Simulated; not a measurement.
# Angle-resolved view of monolayer T-PbI2, strain -1 %, part 2 of 2

Aim: the bands that angle-resolved photoemission would see on monolayer T-PbI2, strain -1 %, and the vacuum level. Spin–orbit coupling is left out of the bands unless a step names it.

DFT, PBEsol, plane-wave PAW, scalar-relativistic; PAW set soft_1.

So far, gap on the k-mesh (eV): step 2 (relaxing the atoms) 2.49.

### Step 3. Layer-resolved bands, DOS and potential

The main run: bands along the zone's path, the projected DOS and the planar potential.

Input file input.yaml:

```yaml
crystal:
  lattice:
    - [4.5094499999, 0.0, 0.0]
    - [-2.2547249999, 3.905298257, 0.0]
    - [0.0, 0.0, 18.69781]
  atoms:
    - { symbol: I, position: [0.3333333333, 0.6666666667, 0.6000253567] }
    - { symbol: Pb, position: [0.0, 0.0, 0.5] }
    - { symbol: I, position: [0.6666666667, 0.3333333333, 0.3999746433] }
kpoints:
  mp_grid: { grid: [6, 6, 1] }
scf:
  occupations: { method: fermi_dirac, width: 0.02 }
  n_extra_bands: 9
hamiltonian:
  xc: pbesol
  pseudopotentials: { kind: paw, paw: { folder: soft_1 }, xc_functional: pbe }
output:
  forces: true
  write_potential: true
  volumetric_format: []
  dos:
    projected: true
    de: 0.05
    e_range: [-30, 12]
    method: { smearing: { sigma: 0.12, scheme: gaussian } }
  eigenstates:
    kpoints:
      - [0.33333333, 0.33333333, 0.0]
      - [0.31666667, 0.31666667, 0.0]
      - [0.3, 0.3, 0.0]
      - [0.28333333, 0.28333333, 0.0]
      - [0.26666667, 0.26666667, 0.0]
      - [0.25, 0.25, 0.0]
      # [... 40 more points ...]
      - [0.36666667, 0.26666667, 0.0]
      - [0.35, 0.3, 0.0]
    e_range: [-8.0, 6.0]
    unfold:
      supercell_matrix: [[1, 0, 0], [0, 1, 0], [0, 0, 1]]
      layers:
        axis: 3
        edges: [0.186046, 0.424981, 0.467911, 0.532089, 0.575019, 0.813954]
```

Started as:

```sh
$ dft run input.yaml --threads 4 --pin off --max-ram 11264MiB --backend cpu --events-out ev --progress --plain --runs-dir out
```

Numbers of over 12 decimals in the logs are rounded to 6 here.

What it wrote:

```text
[...]
Crystal: 3 atoms, lattice volume = 329.282 Å³
Basis set: ecut = 420 eV, 6477 PW (Γ), exchange–correlation on 64×64×250 points (8 copies of the dense FFT grid, shifted against one another)
Bands: 33, of which v1, the nominal top of the filled ones, is band 24 counted from 1 (23 counted from 0)
Symmetry: 12 space group operations
[...]
k-points: 7 of 36
[...]
SCF iter   7: F=-26623.735883 eV  HF=-26623.735883 eV  |F-HF|=3.11e-8  |Δ(HF+E_count)|=   3.42e-7  Δρ=3.36e-6  dr2=3.15e-8  ethr=2.08e-10  ⟨swp⟩=20.3  Hψ=2122  notcnv=0
SCF 1 converged in 7 iterations: F = -26623.735883 eV  dr2 = 3.15e-8
[...]
NSCF: frozen V_eff on 48 k-points
SCF converged after 7 iterations
Free energy (F): -26623.735883 eV
[...]
Internal energy: -26623.735883 eV  (E = F + TS)
E sigma→0 (E₀):  -26623.735883 eV
Fermi energy:    -0.758214 eV
[...]
--- Forces (eV/Å), atoms counted from 1 ---
  atom   1  I     -0.00000000    -0.00000000     0.02952097
  atom   2  Pb     0.00000000    -0.00000000     0.00000000
  atom   3  I     -0.00000000     0.00000000    -0.02952097
  max |Σ_I F_I| component: 2.78e-17 eV/Å
--- Band table (eV; the first three rows and the last of 7) ---
  k-point 0: bands = [... 20 lower, -2.8503, -2.5952, -2.5952, -2.3919, 0.4654, 1.4728, 1.4728, 3.6755, ... 5 higher]
  k-point 1: bands = [... 20 lower, -3.1700, -3.0591, -2.5812, -2.0229, 0.9921, 1.5913, 1.7218, 4.0444, ... 5 higher]
  k-point 2: bands = [... 20 lower, -3.6014, -2.9792, -2.6834, -2.3988, 1.1795, 2.0285, 2.2061, 3.7859, ... 5 higher]
  k-point 6: bands = [... 20 lower, -4.3697, -3.0317, -3.0317, -2.1964, 1.8954, 1.8954, 2.5944, 5.1735, ... 5 higher]
```

Elapsed: 16 s, on 4 threads of Intel Xeon at 2.50GHz (Skylake/Cascade Lake), shared host; peak memory 0.73 GiB.

Reading the cycles: dr2 is the Hartree energy of the density residual (eV), the measure of convergence; HF is the Harris–Foulkes estimate of the energy, which meets the free energy F at convergence.

This step gave:

- free energy: -26623.7359 eV
- zero of energy: valence-band maximum
- share of occupied states in no projected shell: 0.003 of the occupied states in the window
- ionisation potential, upper face: 6.281 eV
- ionisation potential, lower face: 6.281 eV
- gap on the path: 2.465 eV

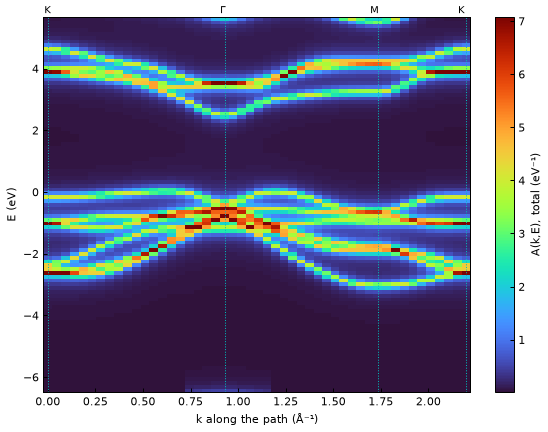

A(k,E), total over k along the path and E. Zero: valence-band maximum.

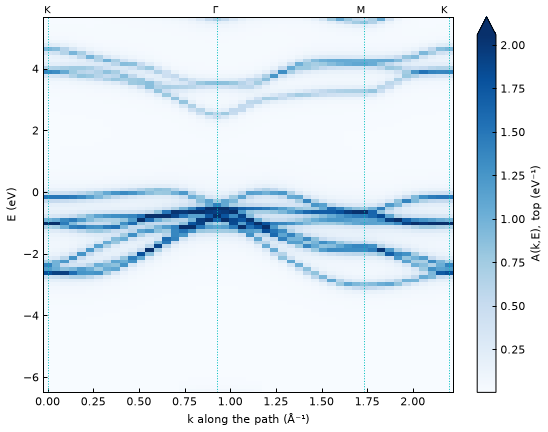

A(k,E), top over k along the path and E. Zero: valence-band maximum.

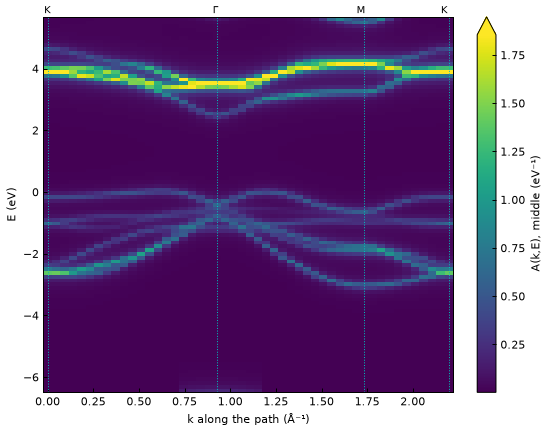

A(k,E), middle over k along the path and E. Zero: valence-band maximum.

Peaks of A(k,E) at the labelled points: for each region the eleven nearest the zero at most, each over 6 % of that point's highest, and the highest may be left out; weight and spread sum the levels within three half widths or 0.3 eV, so near peaks share levels. Peaks of the spectral function, the first 40 of 60 rows:

```csv
point,weight on,E (eV),A (1/eV),weight near the peak,rms spread of levels (eV)
K,total,-2.6,8.328,3,0.115
K,total,-2.36,4.795,3,0.115
K,total,-1.02,7.979,2,0
K,total,-0.18,4.068,1,0
K,total,3.92,7.968,2,0
K,total,4.62,4.054,1,0
K,top,-2.6,2.137,0.835,0.119
K,top,-2.36,1.517,0.835,0.119
K,top,-1.02,2.635,0.661,0
K,top,-0.18,1.517,0.374,0
K,top,3.92,1.525,0.382,0
K,top,4.62,0.958,0.237,0
K,middle,-2.6,1.643,0.448,0.068
K,middle,-1.02,0.623,0.155,0
K,middle,-0.18,0.392,0.096,0
K,middle,3.92,3.095,0.781,0
K,middle,4.62,0.413,0.094,0
Γ,total,-1.2,4.511,1,0
Γ,total,-0.84,8.864,4,0.128
Γ,total,-0.58,9.269,5,0.175
Γ,total,-0.38,5.369,3,0.096
Γ,total,2.48,4.043,1,0
Γ,total,3.5,7.906,2,0
Γ,top,-1.2,1.342,0.293,0
Γ,top,-0.82,2.959,1.397,0.127
Γ,top,-0.58,3.289,1.637,0.165
Γ,top,-0.4,1.455,0.97,0.088
Γ,top,2.48,0.808,0.2,0
Γ,top,3.5,0.946,0.238,0
Γ,middle,-1.2,0.37,0.083,0
Γ,middle,-0.84,0.667,0.241,0.123
Γ,middle,-0.58,0.502,0.406,0.203
Γ,middle,-0.38,0.725,0.254,0.097
Γ,middle,2.48,0.505,0.121,0
Γ,middle,3.5,3.504,0.891,0
M,total,-3.04,4.03,1,0
M,total,-1.92,4.854,2,0.08
M,total,-1.76,4.883,2,0.08
M,total,-0.98,4.619,2,0.127
M,total,-0.7,6.199,3,0.148
```

The DOS has structure finer than the step of the table below, so its rows give means over 1 eV, whole bins alone (the curve runs from -17.7 to 7.49 eV). Peaks (eV: height): total -15.8: 42.5, -11.3: 8.61, -1.0: 9.18, 3.7: 7.25; I 5p -2.2: 3.71, -1.8: 4.04, -1.0: 8.90, -0.2: 3.35; I 5s -11.2: 7.97; Pb 6s -7.2: 3.37, -0.2: 0.534; Pb 6p -2.8: 1.12, -2.2: 1.36, 3.2: 1.58, 3.7: 4.95.

Table of DOS by E, zero at the valence-band maximum; means over each step; values in states/eV/cell:

```csv
E (eV),total,I 5p,I 5s,Pb 6s,Pb 6p,Pb 5d
-17,0,0,0,0,0,0
-16,9.99,0.0158,0.0214,1.2e-4,0.00150,9.95
-15,0.00616,0,0,0,0,0.00616
-14,0,0,0,0,0,0
-13,0,0,0,0,0,0
-12,1.08,0.0108,0.913,0.0900,0.0647,1.0e-3
-11,2.92,0.00441,2.69,0.0272,0.170,0.0215
-10,0,0,0,0,0,0
-9,0,0,0,0,0,0
-8,0.0111,0.00162,1.7e-4,0.00924,0,0
-7,1.98,0.284,0.141,1.55,1.0e-3,3.9e-4
-6,0.00465,7.0e-4,7.5e-4,0.00318,0,0
-5,0,0,0,0,0,0
-4,0,0,0,0,0,0
-3,1.34,0.882,0.0192,0.00118,0.430,6.6e-4
-2,3.46,2.59,0.0355,0.0151,0.797,0.00195
-1,5.25,4.95,0.0114,0.0411,0.202,0.0122
0,1.95,1.67,0.00113,0.252,0.0112,0.00116
1,0,0,0,0,0,0
2,0.0300,0.00152,0.00309,0,0.0242,0
3,1.10,0.193,0.0582,9.3e-5,0.799,0
4,4.73,1.23,0.0877,2.9e-4,3.07,1.4e-4
5,0.199,0.0409,2.1e-4,3.3e-5,0.0833,0
6,2.27,0.00860,3.7e-4,2.7e-4,0.00913,0
```

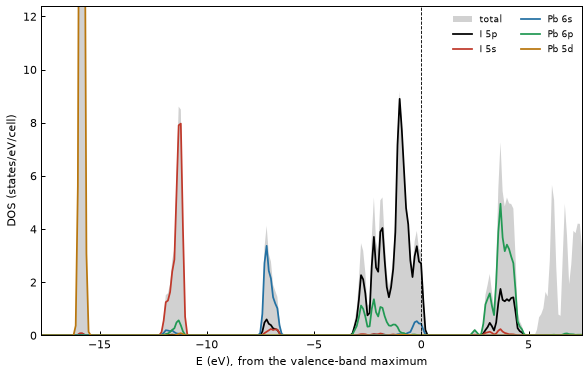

DOS, plotted against E. The peaks of deep states run off the scale.

Simulated valence spectra by photon energy, shown to 13 eV, since a deeper line would dwarf them at some energies; the 100 % can be that line's tail at the edge; this run's widths, added to any smearing of the DOS itself: Gaussian 0.1 eV, Lorentzian 0.2 eV plus 0.08 an eV of depth. Table of intensity by binding energy, zero at the valence-band maximum; values in % of the maximum within 13 eV:

```csv
binding energy (eV),21.2 eV,40.8 eV,1486.7 eV,2150 eV,8047.8 eV
0,37.1,35.4,39.4,39.7,42.5
2,51.2,50.8,50.6,51.2,54.5
4,2.23,8.12,4.00,4.06,4.21
6,1.49,10.2,5.49,5.72,7.39
8,1.57,15.4,7.83,8.15,10.5
10,0.266,26.8,12.7,13.0,15.3
12,-,61.9,34.3,35.3,43.5
```

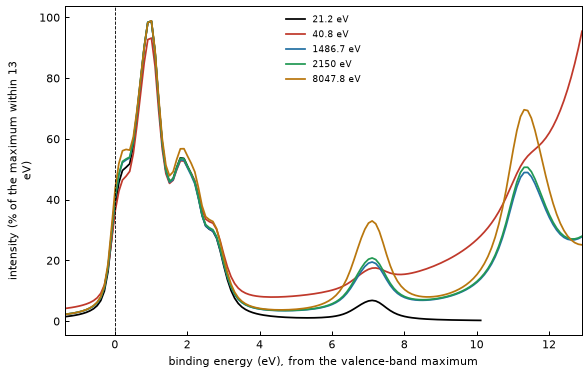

Intensity, plotted against binding energy.

Maxima picked by a test of local sharpness, so broad peaks and shoulders can be missing; peaks within 0.45 eV of a curve's cut are left out. Valence peaks, by row:

```csv
photon energy (eV),binding energy (eV),height (% of the maximum within 13 eV),main shell,its share (%)
21.2,7.135,6.832,I 5p,51.19
21.2,1.835,54.19,I 5p,88.19
21.2,0.9853,100,I 5p,98
40.8,15.84,1541,Pb 5d,99.98
40.8,7.185,17.55,Pb 5d,65
40.8,1.835,53.17,I 5p,75.81
40.8,0.9853,94.28,I 5p,87.68
1487,15.84,363.7,Pb 5d,99.71
1487,11.39,49.12,I 5s,74.7
1487,7.085,19.48,Pb 6s,55.94
1487,1.835,53.53,I 5p,87.11
1487,0.9853,100,I 5p,95.62
2150,15.84,362.9,Pb 5d,99.7
2150,11.34,50.85,I 5s,75.71
2150,7.085,20.82,Pb 6s,58.29
2150,1.835,54.03,I 5p,86.1
2150,0.9853,100,I 5p,95.39
8048,15.84,264.4,Pb 5d,99.39
8048,11.34,69.84,I 5s,84.78
8048,7.085,33.01,Pb 6s,71.66
8048,1.835,57.22,I 5p,80.32
8048,0.9853,100,I 5p,94.26
8048,0.2853,56.79,I 5p,83.16
```

From the valence-band maximum. Planar mean, electrostatic potential against z:

```csv
z (Å),"planar mean, electrostatic potential (eV)"
0,6.28
2,6.28
4,6.28
6,5.72
8,-2.58
10,-2.18
12,1.41
14,6.27
16,6.28
18,6.28
```

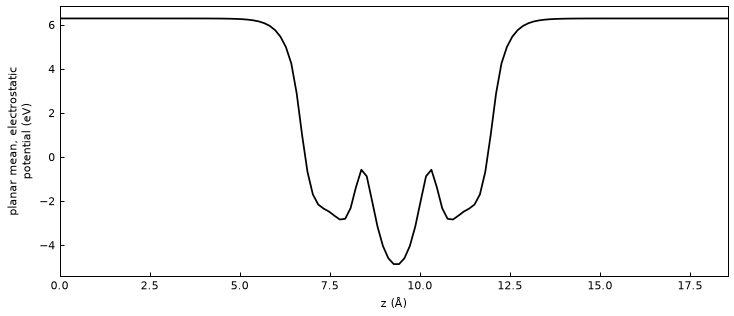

Planar mean, electrostatic potential against z.

Window up to 7.5 eV. Shell moments, by row:

```csv
element,shell,occupied states an atom,centre of occupied part (eV),rms width of occupied part (eV),centre up to the window's top (eV),rms width up to the window's top (eV)
I,5s,1.919,-11.08,1.524,-10.53,3.165
I,5p,5.204,-1.448,1.404,-0.7754,2.219
Pb,6s,1.992,-6.314,2.785,-6.305,2.804
Pb,6p,1.676,-3.434,3.288,1.692,3.782
Pb,5d,9.999,-15.79,0.6355,-15.79,0.6437
```

The spectra weight each projected shell by its atomic cross section (Dirac–Hartree–Slater) and angular factor, for unpolarised light with the analyser at 45° from the beam. Broadening, on top of any smearing of the DOS itself: a Gaussian of 0.1 eV and a Lorentzian of 0.2 eV plus 0.08 times the binding energy (full widths), Fermi edge at 300 K. Each atom is damped by exp[−depth/(λ cos θ)], θ = 0° from the normal, λ from the universal curve. Curves are cut 10 eV under the photon energy, above any shell that the free atom's threshold puts out of reach, or at the lower edge of the window: 10.2 eV at 21.2 eV, 17.7 eV at 40.8 eV, 17.7 eV at 1486.7 eV, 17.7 eV at 2150 eV and 17.7 eV at 8047.8 eV. Dipole terms alone, which is rough above 3 keV; no background, satellites or final-state effects.

Share of each shell in the spectrum's area (%), by photon energy:

```csv
shell,21.2 eV,40.8 eV,1486.7 eV,2150 eV,8047.8 eV
I 5s,0.0,0.4,6.8,7.1,12.7
I 5p,90.6,4.0,15.4,15.3,17.6
Pb 6s,3.0,0.1,1.8,2.0,4.6
Pb 6p,6.4,0.5,0.9,1.0,2.0
Pb 5d,0.0,95.1,75.0,74.5,63.0
```

Regions along c: top from 10.8 to 15.2 Å, middle from 8.7 to 9.9 Å.

States with weight above 0.08 nearest the zero at K of the zone, within the window kept, -6.7 to 5.7 eV (levels that the program groups as degenerate share a row):

```csv
E (eV),"weight, total","weight, top","weight, middle"
-2.59,2.00,0.51,0.41
-2.35,1.00,0.33,0.04
-1.01,2.00,0.66,0.15
-0.17,1.00,0.37,0.10
3.92,2.00,0.38,0.78
4.62,1.00,0.24,0.09
```

States with weight above 0.08 nearest the zero at Γ of the zone, within the window kept, -6.7 to 5.7 eV (levels that the program groups as degenerate share a row):

```csv
E (eV),"weight, total","weight, top","weight, middle"
-6.66,1.00,0.14,0.43
-1.19,1.00,0.29,0.08
-0.83,2.00,0.67,0.15
-0.57,2.00,0.73,0.09
-0.37,1.00,0.24,0.17
2.49,1.00,0.20,0.12
3.50,2.00,0.24,0.89
```

States with weight above 0.08 nearest the zero at M of the zone, within the window kept, -6.7 to 5.7 eV (levels that the program groups as degenerate share a row):

```csv
E (eV),"weight, total","weight, top","weight, middle"
-3.04,1.00,0.27,0.16
-1.92,1.00,0.28,0.16
-1.75,1.00,0.28,0.14
-0.98,1.00,0.34,0.07
-0.72,1.00,0.38,0.02
-0.63,1.00,0.30,0.14
3.24,1.00,0.20,0.20
4.12,1.00,0.17,0.46
4.23,1.00,0.25,0.22
5.53,1.00,0.26,0.21
```

The largest force component on a free atom is 0.030 eV/Å, so the atoms are at rest for these settings too.

### Step 4. Results

```json
{
  "ionisation potential": "6.28 eV",
  "electron affinity (Kohn–Sham)": "3.82 eV"
}
```

In words: The valence top of monolayer T-PbI2, strain -1 % lies 6.28 eV below the vacuum and the lowest empty level 3.82 eV. The gap on the path is indirect, from a point between K and Γ to Γ. At 21.2 eV the valence spectrum has its highest listed peaks within 9.75 eV at 1.0 eV (I 5p) and 1.8 eV (I 5p). At 1486.7 eV the valence spectrum has its highest listed peaks within 13 eV at 1.0 eV (I 5p), 1.8 eV (I 5p) and 11.4 eV (I 5s), and the deeper Pb 5d line at 15.8 eV is higher still (without the spin–orbit splitting that a measurement shows). The shell named is the one with most of the intensity, cross sections included, not always the one with most states there. The strain counts from the parent's lattice, not from this functional's own. Where the k-mesh misses a band edge that the path finds, ionisation potential and affinity are moved to the path's edges (step: bands). Semilocal functionals put filled localised shells such as Pb 5d too near the top of the filled states. Spin–orbit coupling is left out, which matters for the heavy atoms here. The affinity uses the Kohn–Sham gap, which is too small, so the true affinity is lower and the true ionisation potential usually higher.

[Logs are printed without paths, hosts, clocks, repeated set-up lines and the standing remarks that a program may print on its own settings, such as how far it seeks lower states.]

[Hosts, paths, dates, database ids (printed as entryN), source tags and the programs' standing remarks are cut or masked in the printed files.]

[Maps of the electrostatic potential energy from the program leave out the sawtooth potential of an applied field or a dipole correction, so their vacuum need not be flat; work functions include it.]
